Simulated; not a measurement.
Input of the run:

```
crystal:
  lattice:
    - [-2.14088426, 2.14088426, 4.90565498]
    - [2.14088426, -2.14088426, 4.90565498]
    - [2.14088426, 2.14088426, -4.90565498]
  atoms:
    - { symbol: Si, position: [0.375, 0.375, 0.0] }
    - { symbol: Si, position: [0.625, 0.625, 0.0] }
    - { symbol: Sr, position: [0.0, 0.0, 0.0] }
    - { symbol: Pd, position: [0.75, 0.25, 0.5] }
    - { symbol: Pd, position: [0.25, 0.75, 0.5] }
  symmetry: { tolerance: 0.0003 }
kpoints:
  mp_grid: { grid: [9, 9, 11], shift: [0, 0, 0] }
  band_path:
    path:
      - [0.0, 0.0, 0.0]
      - [0.0, 0.0, 0.5]
      - [0.25, 0.25, 0.25]
      - [0.0, 0.5, 0.0]
      - [0.0, 0.0, 0.0]
      - [0.5, 0.5, -0.5]
      - [0.29761375, 0.70238625, -0.29761375]
    npoints: 8
magnetization:
  spin_polarized: false
scf:
  occupations: { method: fermi_dirac }
  lower_state_search: "off"
  max_iter: 200
hamiltonian:
  pseudopotentials: { kind: paw }
  xc: r2scan
basis:
  ecutwfc: 500
  fft_grid_basis: typed
output:
  forces: true
  stress: true
  eigenvalues: true
  bader: true
  populations: true
  elf: true
  write_potential: true
  volumetric_format: npy
  dos:
    e_range: [-12, 8]
    de: 0.05
    projected: { site_lists: { Pd: [Pd], Si: [Si], Sr: [Sr] } }
checkpoint:
  read: saved_state
```

What will the band structure look like? The path is Γ–X–P–N–Γ–M–S.

A metal: bands cross the Fermi level along this path. Bands cross the Fermi level on Γ–X, P–N, N–Γ, Γ–M and M–S, and not on X–P. At S the nearest levels lie 3.26 eV below and 0.08 eV above the Fermi level.

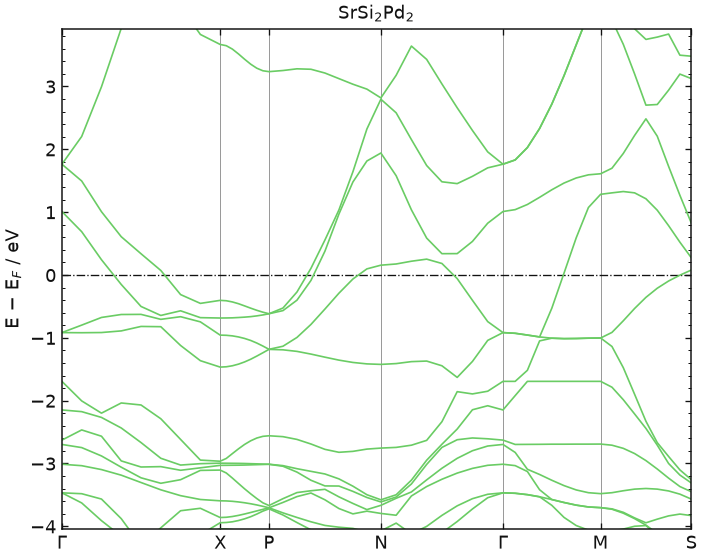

Band structure. Energies are counted from the Fermi level. The path runs straight from each named point to the next.

Source: calculation with the program.

Cost: the run behind this (5 atoms in its input) took 2.2 min on one thread (processor not recorded). The program was a development build.
